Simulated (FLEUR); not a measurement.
# Energy of W along an even scaling of the cell

System: W (Im-3m, 1 atom in the cell).
Method: Kohn-Sham DFT of a periodic cell, AM05, all-electron, no spin polarisation (FLEUR MaX-R8.1 (later development tree)).

The 5 runs differ only in the geometry, by an even scaling of the cell at fixed fractional positions. The structure derives from an entry of the Crystallography Open Database.

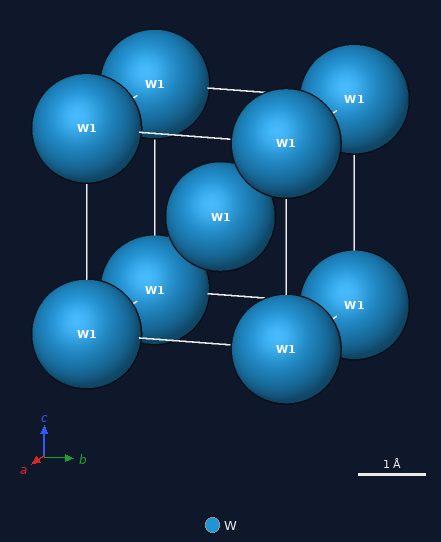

Figure 1. The structure of run 3 (spheres-only view of the cell 2 times as large as that of the calculation, set on its symmetry axes, seen slightly off an axis; atoms are numbered from 1 in the order of the input).

**Input of run 3**
```
<?xml version="1.0" encoding="UTF-8" standalone="no"?>
<fleurInput fleurInputVersion="0.39">
   <comment>
      W                                                                                                   
   </comment>
   <calculationSetup>
      <cutoffs Kmax="4.17" Gmax="12.9" GmaxXC="12.9" numbands="0"/>
      <scfLoop itmax="60" minDistance="0.00001" maxIterBroyd="15" imix="Anderson" alpha="0.05" precondParam="0.0" spinf="2.0" sdNocoIR="T"/>
      <coreElectrons ctail="T" frcor="F" kcrel="0" coretail_lmax="0"/>
      <xcFunctional name="LibXC" relativisticCorrections="F">
         <LibXCName exchange="gga_x_am05" correlation="gga_c_am05"/>
      </xcFunctional>
      <magnetism jspins="1"/>
      <soc l_soc="F" theta="0.0" phi="0.0" spav="F"/>
      <expertModes spex="0" secvar="F"/>
      <geometryOptimization l_f="F" forcealpha="1.0" forcemix="BFGS" epsdisp="0.00001" epsforce="0.00001"/>
      <ldaU l_linMix="F" mixParam="0.05" spinf="1.0"/>
   </calculationSetup>
   <cell>
      <bzIntegration valenceElectrons="28.0" mode="hist" fermiSmearingEnergy="0.00183747">
         <kPointListSelection listName="default-1"/>
         <!-- k-points included here -->
         <xi:include xmlns:xi="http://www.w3.org/2001/XInclude" href="kpts.xml"> </xi:include>
      </bzIntegration>
      <!-- symmetry operations included here -->
      <xi:include xmlns:xi="http://www.w3.org/2001/XInclude" href="sym.xml"> </xi:include>
      <bulkLattice scale="1.0000000000">
         <bravaisMatrix>
            <row-1>   -2.9901986846301867     2.9901986846301867     2.9901986846301867</row-1>
            <row-2>    2.9901986846301867    -2.9901986846301867     2.9901986846301867</row-2>
            <row-3>    2.9901986846301867     2.9901986846301867    -2.9901986846301867</row-3>
         </bravaisMatrix>
      </bulkLattice>
   </cell>
   <atomSpecies>
      <species name="Tungsten (W)" element="W" atomicNumber="74">
         <mtSphere radius="2.35" gridPoints="793" logIncrement="0.017"/>
         <atomicCutoffs lmax="10" lnonsphr="8"/>
         <electronConfig flipSpins="F">
            <coreConfig>(1s1/2) (2s1/2) (2p1/2) (2p3/2) (3s1/2) (3p1/2) (3p3/2) (4s1/2) (3d3/2) (3d5/2) (4p1/2) (4p3/2) (4d3/2) (4d5/2)</coreConfig>
            <valenceConfig>(5s1/2) (5p1/2) (5p3/2) (6s1/2) (4f5/2) (4f7/2) (5d3/2) (5d5/2)</valenceConfig>
            <stateOccupation state="(5d3/2)" spinUp="0.800000" spinDown="0.800000"/>
            <stateOccupation state="(5d5/2)" spinUp="1.200000" spinDown="1.200000"/>
         </electronConfig>
         <energyParameters s="6" p="6" d="5" f="4"/>
         <lo type="SCLO" l="0" n="5" eDeriv="0"/>
         <lo type="SCLO" l="1" n="5" eDeriv="0"/>
         <lo type="SCLO" l="2" n="5" eDeriv="2"/>
         <lo type="SCLO" l="3" n="4" eDeriv="2"/>
      </species>
   </atomSpecies>
   <atomGroups>
      <atomGroup species="Tungsten (W)">
         <relPos label="                   1">.0000000000 .0000000000 .0000000000</relPos>
         <force calculate="T" relaxXYZ="TTT"/>
      </atomGroup>
   </atomGroups>
   <output dos="F" band="F" slice="F">
      <checks vchk="F" cdinf="F"/>
      <bandDOS minEnergy="-.5*Htr" maxEnergy="0.5*Htr" sigma="0.015" storeEVData="T"/>
      <vacuumDOS vacdos="F" integ="F" star="F" nstars="0" locx1="0.0" locy1="0.0" locx2="0.0" locy2="0.0" nstm="0" tworkf="0.0"/>
      <unfoldingBand unfoldBand="F" supercellX="1" supercellY="1" supercellZ="1"/>
      <plotting iplot="0" polar="F">
         <plot TwoD="T" vec1="  1.0  0.0  0.0" vec2="  0.0  1.0  0.0" vec3="  0.0  0.0  1.0" zero="  0.0  0.0  0.0" file="plot"/>
      </plotting>
      <chargeDensitySlicing numkpt="0" minEigenval="0.0" maxEigenval="0.0" nnne="0" pallst="F"/>
      <specialOutput eonly="F"/>
      <moessbauerParams electricFieldGradient="T" isomerShift="T" coreHyperfine="T" valenceHyperfine="T"/>
      <magneticCircularDichroism mcd="F" energyLo="-10.0" energyUp="0.0"/>
   </output>
  <!-- We include the file relax.xml here to enable relaxations (see documentation) -->
  <xi:include xmlns:xi="http://www.w3.org/2001/XInclude" href="relax.xml"> <xi:fallback/> </xi:include>
</fleurInput>
```

Command:
```bash
inpgen -f crystal.txt -profile fastHighL; fleur_MPI
```

Run 2 has the same physical settings and fractional positions; its lattice vectors (Å) are:
```
  -1.560959    1.560959    1.560959
   1.560959   -1.560959    1.560959
   1.560959    1.560959   -1.560959
```

**Results, with one run withheld**

| run | volume per atom (Å³) | free energy per atom, from the lowest run given (meV) |
| --- | --- | --- |
| 1 | 14.897 | 32.53 |
| 2 | 15.214 | ? |
| 3 | 15.848 | 0.00 |
| 4 | 16.482 | 40.27 |
| 5 | 16.798 | 75.46 |

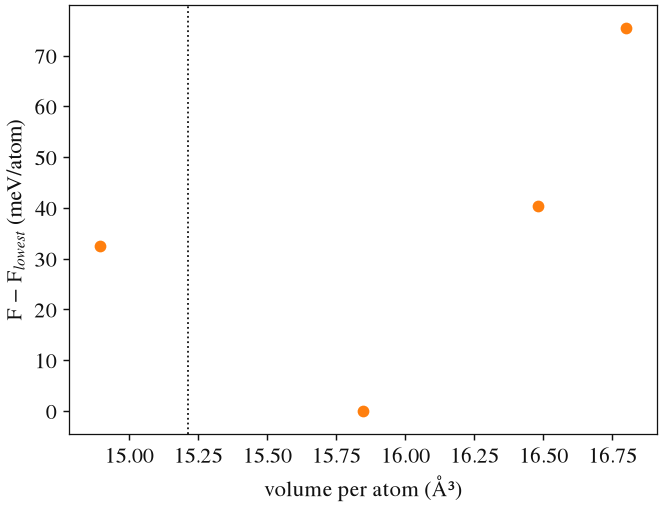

Figure 2. Free energy per atom of the runs given; the dotted line marks run 2.

What should run 2 give?

A quadratic polynomial in V^(−2/3) (the Birch–Murnaghan form), fitted to the 4 runs given, misses them by at most 0.02 meV per atom. With x = V^(−2/3) − 0.15763 Å⁻², it reads F = 4.6985 − 6622.5 x + 1.3676e+06 x² (meV per atom). At run 2 it gives 7.54 meV per atom, and the run itself gives 7.73. The fit has its minimum at 15.618 Å³ per atom, where V d²F/dV² gives 319 GPa: the bulk modulus at this level, since symmetry fixes the shape and the positions.

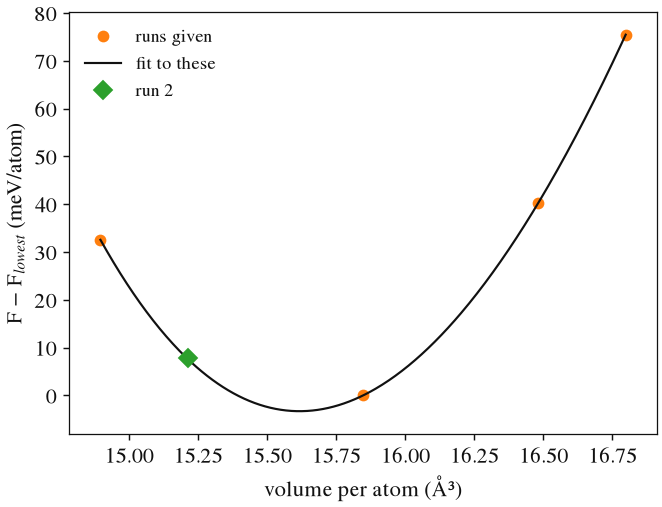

Figure 3. The fit and the withheld run.

**Output (run 2)**
```
Welcome to FLEUR        (www.flapw.de)
      MaX-Release 8.1          (www.max-centre.eu)
 func_ids         135         120         135         120
The functional 'Armiento & Mattsson 05' is an exchange functional, it belongs to the 'GGA' family and is defined in the reference(s):
[1] R. Armiento and A. E. Mattsson.,  Phys. Rev. B 72, 085108 (2005)
[2] A. E. Mattsson, R. Armiento, J. Paier, G. Kresse, J. M. Wills, and T. R. Mattsson.,  J. Chem. Phys. 128, 084714 (2008)
The functional 'Armiento & Mattsson 05' is a correlation functional, it belongs to the 'GGA' family and is defined in the reference(s):
[1] R. Armiento and A. E. Mattsson.,  Phys. Rev. B 72, 085108 (2005)
[2] A. E. Mattsson, R. Armiento, J. Paier, G. Kresse, J. M. Wills, and T. R. Mattsson.,  J. Chem. Phys. 128, 084714 (2008)
 Using same functional for VXC and EXC

 ========== k-point set info ==========
 Selected k-point list: default-1
 k-point list type: mesh
 12 x 12 x 12
 Number of k points: 72

 ------------Calculation Setup---------------------------
 Number of MPI-tasks      :            1
 Number of PE/node        :            1
 Number of OMP-threads    :            1
 Most efficient MPI parallelization for:
           1           2           3           4           6           8           9          12          18          24          36          72
 Additional eigenvalue parallelization possible
 Number of basis functions:          168
 Approximate size of matrices (H+S) per k-point:         0.000 GB
 --------------------------------------------------------

 Iteration:     1   Distance:      15.33227928 me/bohr^3

 Iteration:     2   Distance:      14.07243723 me/bohr^3

 Iteration:     3   Distance:       7.27090695 me/bohr^3

 Iteration:     4   Distance:       2.27742525 me/bohr^3

 Iteration:     5   Distance:       1.62012203 me/bohr^3

 Iteration:     6   Distance:       0.19921224 me/bohr^3

 Iteration:     7   Distance:       0.30769703 me/bohr^3

 Iteration:     8   Distance:       0.02795787 me/bohr^3

 Iteration:     9   Distance:       0.03591049 me/bohr^3

 Iteration:    10   Distance:       0.00238086 me/bohr^3

 Iteration:    11   Distance:       0.00047101 me/bohr^3

 Iteration:    12   Distance:       0.00006276 me/bohr^3

 Iteration:    13   Distance:       0.00000330 me/bohr^3

 ********************************************************************
 Run finished successfully
 Stop message:
   all done
 ********************************************************************
```

Notes: Spin–orbit coupling is left out, which matters for W.

Run times: 5 timed runs behind this (AM05 equation of state) needed 9.7 to 11 s of wall time each (median 11 s), on one thread of Arm Neoverse V2. The hosts were shared, so the times are rough.
